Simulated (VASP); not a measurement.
# Infrared lines of MgS

Niningerite (MgS), cubic, space group Fm3̄m (No. 225), a = 5.117 Å. The modes were computed with LDA in VASP (14 × 14 × 14 k-points), at the computed lattice constants. Each line is drawn with a width of 10 cm⁻¹, chosen for the plot; the lines are those of transverse modes, and the longitudinal ones of polar modes lie higher.

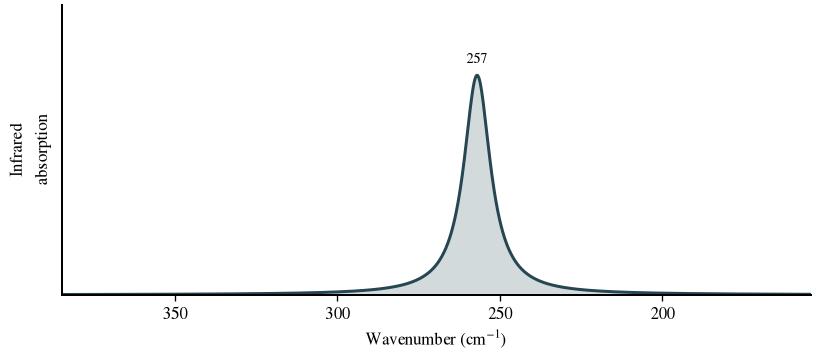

With two atoms in the primitive cell there are 3 optical modes. The two transverse ones lie at 257.0 cm⁻¹; the longitudinal one is lifted by its electric field.

Cost of the run (VASP, DFPT phonons and dielectric response, LDA, MgS, 2 atoms, k-mesh 14×14×14, cutoff 500 eV): 81 s of wall time on 4 MPI ranks of Intel Xeon Platinum 8488C (Sapphire Rapids), shared host.
